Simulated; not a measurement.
Single-point calculation of Ta2Si

System: Ta2Si (6 atoms in the cell).
Method: DFT, r2SCAN, plane waves, PAW, no spin polarisation.

The structure derives from a Materials Project entry. Figures and captions count atoms from 1; the log counts them from 0 in places.

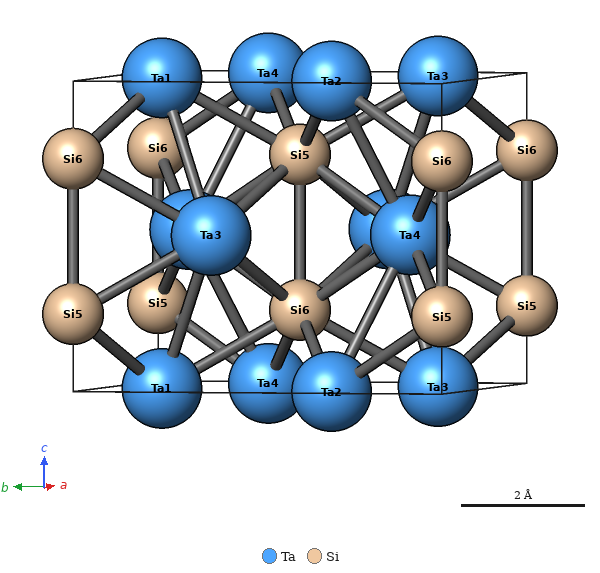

*The structure (ball-and-stick view of the cell 2 times as large as that of the calculation, set on its symmetry axes, seen at an oblique angle; atoms are numbered from 1 in the order of the input). An atom can appear more than once, as a periodic image.*

The input:
```yaml
crystal:
  lattice:
    - [5.082511099, 0.0, 0.0]
    - [0.0, 6.1926595373, 0.0]
    - [2.5412555495, -3.0963297687, 3.0963297687]
  atoms:
    - { symbol: Ta, position: [0.163315926, 0.5, 0.673368148] }
    - { symbol: Ta, position: [0.663315926, 0.173368148, 0.673368148] }
    - { symbol: Ta, position: [0.836684074, 0.5, 0.326631852] }
    - { symbol: Ta, position: [0.336684074, 0.826631852, 0.326631852] }
    - { symbol: Si, position: [0.75, 0.0, 0.0] }
    - { symbol: Si, position: [0.25, 0.0, 0.0] }
kpoints:
  mp_grid: { grid: [7, 6, 11] }
hamiltonian:
  xc: r2scan
scf:
  occupations: { method: gaussian, width: 0.1 }
output:
  forces: true
  eigenvalues: true
  stress: true
```

Launch command:
```bash
dft run input.yaml --threads 2 --pin off --max-ram 5120MiB --backend cpu --events-out ev --progress --plain --runs-dir out
```

Output:
```
Warning: crystal.symmetry: narrowed to the stabiliser of the k-point mesh — unitary ops 16 → 2; excluded 14 operations that carry a point of the 7×6×11 mesh (shift [0, 0, 0]) off the mesh (the run samples exactly the mesh kpoints.mp_grid names, as under crystal.symmetry.detect: false, and its converged state has the mesh's symmetry, not the crystal's; ε∞, the Born charges and the force constants of a linear response (`dielectric:` by the response, `phonons.method: dfpt`) are averaged over those of the crystal's operations that the state keeps within a tolerance, where `mesh_tensors`, `unaveraged_element` or `gamma_mean_max_change_ev_ang2` stands beside them; a row that `dielectric.field_direction` solves alone is averaged likewise, with nothing beside; a Γ-centred mesh of equal divisions is mapped onto itself by every operation and keeps the whole group, as does a half-shifted one under kpoints.further_shifts: images)
Engine: dft, x86_64-unknown-linux-gnu
Pseudopotentials: kind: paw
Pseudopotential: Ta, paw, valence charge 13, recommended cutoff 500 eV (meta_gga), Ta.paw
Pseudopotential: Si, paw, valence charge 4, recommended cutoff 500 eV (meta_gga), Si.paw
Functional definition: r2SCAN
  parameter k0 = 0.174
  parameter k1 = 0.065
  parameter a1 = 4.9479
  exchange = r2scan_x(k0 = k0, k1 = k1, a1 = a1)
  correlation = r2scan_c
Crystal: 6 atoms, lattice volume = 97.455 Å³
Basis set: ecut = 500 eV, 2497 PW (Γ), exchange–correlation on 160×192×160 points (64 copies of the dense FFT grid, shifted against one another)
Bands: 36, of which v1, the nominal top of the filled ones, is band 30 counted from 1 (29 counted from 0)
Symmetry: 2 space group operations
k-points: 232 of 462
Non-local potential: Ta, projectors of the file, l = 0: 3, l = 1: 2, l = 2: 2, l = 3: 1
Non-local potential: Si, projectors of the file, l = 0: 2, l = 1: 2, l = 2: 2
PAW form: soft (Blöchl's): semilocal exchange-correlation on the pseudo side does not see the compensation charge
PAW frozen core: Ta, regenerated for the run's functional (the file was generated under x = pbe(κ = 0.804, μ = 0.2195149727645171), c = pbe(β = 0.06672455060314922))
PAW frozen core: Si, regenerated for the run's functional (the file was generated under x = pbe(κ = 0.804, μ = 0.2195149727645171), c = pbe(β = 0.06672455060314922))
PAW one-centre angular grid: Ta, 590 points (default); XC on 160 Gauss nodes
PAW one-centre angular grid: Si, 302 points (default); XC on 160 Gauss nodes
Initial density: superposition of atomic densities (neutral atoms: chi_scale 0, normalization atom), corrected by the library's trained network
Initial wavefunctions: pseudopotential atomic-orbital guess
Functional: x = r2scan, c = r2scan; τ floored in thin density (d = 2e-4 eV/Å³)
SCF iter   1: F=—  HF=-41058.981010 eV  |F-HF|=—  |Δ(HF+E_count)|=         —  Δρ=5.82e-3  dr2=2.37e-2  dr2_τ=9.34e-2  ethr=1.77e-3  ⟨swp⟩=5.7  Hψ=35871  notcnv=0
preconditioner: auto → Kerker (q_TF=auto, 2.516 Å⁻¹)  [metal: Δε(μ)=0.000 eV  Ē_g=5.727 eV  σ=0.100 eV  W_gap=0.00  n_scr=18 (ndim 8)  ℏωp=19.9 eV  f_vac=0.000  D(μ)=3.16/eV (n_scr^D=16)]
SCF iter   2: F=—  HF=-41059.063453 eV  |F-HF|=—  |Δ(HF+E_count)|=   8.24e-2  Δρ=3.98e-3  dr2=9.72e-3  dr2_τ=7.57e-4  ethr=3.96e-5  ⟨swp⟩=2.0  Hψ=15848  notcnv=0
SCF iter   3: F=—  HF=-41059.065805 eV  |F-HF|=—  |Δ(HF+E_count)|=   2.35e-3  Δρ=4.47e-4  dr2=1.93e-4  dr2_τ=1.20e-4  ethr=1.62e-5  ⟨swp⟩=2.0  Hψ=11538  notcnv=0
SCF iter   4: F=—  HF=-41059.065842 eV  |F-HF|=—  |Δ(HF+E_count)|=   3.64e-5  Δρ=1.43e-4  dr2=1.63e-5  dr2_τ=1.07e-6  ethr=3.22e-7  ⟨swp⟩=2.2  Hψ=12845  notcnv=0
SCF iter   5: F=—  HF=-41059.065914 eV  |F-HF|=—  |Δ(HF+E_count)|=   7.21e-5  Δρ=3.09e-5  dr2=1.72e-6  dr2_τ=3.22e-7  ethr=2.71e-8  ⟨swp⟩=2.0  Hψ=11384  notcnv=0
SCF iter   6: F=—  HF=-41059.065914 eV  |F-HF|=—  |Δ(HF+E_count)|=   3.16e-8  Δρ=1.48e-5  dr2=3.23e-7  dr2_τ=4.58e-8  ethr=2.87e-9  ⟨swp⟩=2.0  Hψ=10859  notcnv=0
SCF iter   7: F=-41059.065914 eV  HF=-41059.065914 eV  |F-HF|=8.80e-10  |Δ(HF+E_count)|=   1.99e-9  Δρ=5.24e-6  dr2=2.14e-8  dr2_τ=1.47e-9  ethr=1.67e-10  ⟨swp⟩=10.1  Hψ=33195  notcnv=0
SCF 1 converged in 7 iterations: F = -41059.065914 eV  dr2 = 2.14e-8
  greatest PAW one-centre occupation: 0.998 electrons in one spin orbital (limit 2), on the Ta atom at site 3 (counted from 0), in its partial waves of l = 0
SCF converged after 7 iterations
Free energy (F): -41059.065914 eV
Harris-Foulkes:  -41059.065914 eV  (|F-HF|=8.80e-10)
Internal energy: -41059.050105 eV  (E = F + TS)
E sigma→0 (E₀):  -41059.058009 eV
Entropy (-TS):   -0.015809 eV (-2.635 meV/atom)
Fermi energy:    17.261716 eV
--- Per-component energies (eV) ---
  E_band       = -487.319128
  E_kinetic    = 1554.168512
  E_local      = -2514.078092  (includes V_loc(G=0)·N_el)
  E_nonlocal   = 105.971526
  E_hartree    = 899.562448
  E_xc         = -925.273436
  E_vxc        = -993.887303  (∫ρ·V_xc dr)
  E_paw        = -34730.881737  (= ΣΔE_a)
  E_vpaw       = -487.160300  (= ΣTr[D̂ρ^β])
  E_aug_tail   = 0.000339  (compensation charges beyond the density's cutoff)
  E_vtau       = 48.544215  (kinetic-family band-sum trace: ∫τ·v_τ [+ j·A + Jᵃ·Aᵃ] dr)
  E_ewald      = -5445.341678
  E_core_change = -3.177987  (= ΣΔE_core)
  E_smearing   = -0.015809  (= −TS)
  E_closure    = -0.000000  (closes the sum)
  Σ components = -41059.065914   (vs F -41059.065914, Δ=0.00e0)
--- Forces (eV/Å), atoms counted from 1 ---
  atom   1  Ta    -0.00051147     0.05391043    -0.05917652
  atom   2  Ta    -0.00187082    -0.05434871    -0.04893951
  atom   3  Ta     0.00051147    -0.05391043     0.05917652
  atom   4  Ta     0.00187082     0.05434871     0.04893951
  atom   5  Si     0.00158406     0.00165648    -0.00038242
  atom   6  Si    -0.00158406    -0.00165648     0.00038242
  max |Σ_I F_I| component: 0.00e0 eV/Å
--- Stress (GPa, compression-positive) ---
       -3.427086       0.009102      -0.016121
        0.009102      -3.154837       0.020498
       -0.016121       0.020498      -3.211624
  P = ⅓ Tr σ = -3.2645 GPa (-32.645 kbar)
--- Band table (eV; the first three rows and the last of 232) ---
  k-point 0: bands = ["-52.4559", "-52.4160", "-52.3736", "-52.3722", "-18.5005", "-18.4999", "-18.4971", "-18.4455", "-18.4439", "-18.4099", "-18.4053", "-18.2916", "-18.1693", "-17.9258", "-17.8999", "-17.8983", "4.6481", "9.5321", "11.9573", "12.2717", "12.7511", "12.7516", "14.5090", "14.5099", "14.5973", "14.5984", "14.6311", "15.0908", "17.5134", "17.5277", "18.2318", "18.7296", "18.7301", "18.9467", "18.9469", "19.0896"]
  k-point 1: bands = ["-52.4534", "-52.4160", "-52.3749", "-52.3734", "-18.5249", "-18.5224", "-18.4701", "-18.4476", "-18.4364", "-18.3957", "-18.3921", "-18.2997", "-18.1475", "-17.9303", "-17.9159", "-17.9066", "4.7898", "9.6217", "11.6161", "11.6875", "12.8388", "13.4645", "14.2952", "14.4174", "14.5057", "14.6527", "14.7053", "15.1183", "17.0990", "17.5865", "18.0990", "18.1289", "18.5987", "19.3957", "19.4629", "19.5697"]
  k-point 2: bands = ["-52.4466", "-52.4156", "-52.3791", "-52.3764", "-18.5618", "-18.5255", "-18.5170", "-18.4132", "-18.4087", "-18.3780", "-18.3562", "-18.3030", "-18.1017", "-17.9575", "-17.9434", "-17.9291", "5.1857", "9.8808", "11.0157", "11.1443", "12.4206", "14.1344", "14.1831", "14.3249", "14.4847", "14.8736", "14.8870", "14.9873", "16.6424", "17.4207", "17.7819", "17.9103", "18.2507", "19.8941", "20.2456", "20.3029"]
  k-point 231: bands = ["-52.4197", "-52.4125", "-52.3943", "-52.3913", "-18.6331", "-18.5402", "-18.5032", "-18.4530", "-18.3872", "-18.3054", "-18.2929", "-18.1890", "-18.1468", "-18.1161", "-17.9224", "-17.9120", "6.9450", "7.1441", "11.0906", "11.8457", "12.4242", "13.8561", "14.4075", "14.4332", "14.9197", "15.3387", "15.3766", "15.4742", "15.7240", "16.9862", "17.1587", "18.2598", "18.7931", "18.9418", "19.4789", "19.6457"]
```

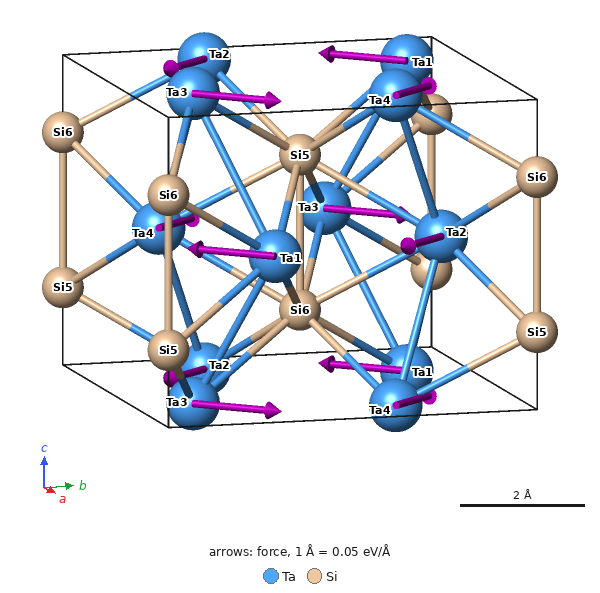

*Forces on the atoms as pink arrows (ball-and-stick view of the cell 2 times as large as that of the calculation, set on its symmetry axes, seen slightly off an axis; atoms are numbered from 1 in the order of the input); the smallest are left out.*

The largest act on Ta1, Ta3 (0.08 eV/Å); Ta2, Ta4 (0.07 eV/Å). The geometry is not a stationary point of this energy.

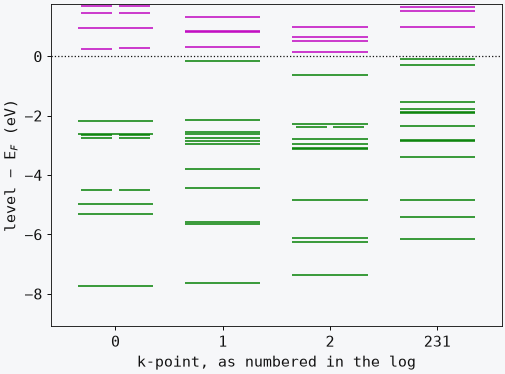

*Kohn–Sham levels near the Fermi level (dotted) at the few k-points that the log prints; levels within 0.02 eV of each other stand side by side.*

The system is metallic on the full mesh.

Results in brief:

| quantity | value |
| --- | --- |
| outcome | converged |
| space group (tolerance 0.01 Å) | I4/mcm (140) |
| electrons treated | 60 |
| free energy | −41059.0659 eV |
| Fermi energy | 17.262 eV |
| gap on the k-point mesh | none (metallic) |
| pressure | −3.26 GPa |
| largest force (length of the vector) | 0.080 eV/Å |
| hardware | 2 threads of Intel Xeon (Sapphire Rapids), 192 GiB of memory available, shared host |
| wall time | 33 s (CPU time 62 s) |
| peak memory | 1.2 GiB |

Settings chosen away from the usual ones: hamiltonian.xc set to r2scan (from pbe); basis.ecutwfc removed. The program warns: the k-point mesh lowers the symmetry that the run can use. Spin–orbit coupling is left out, which matters for Ta.
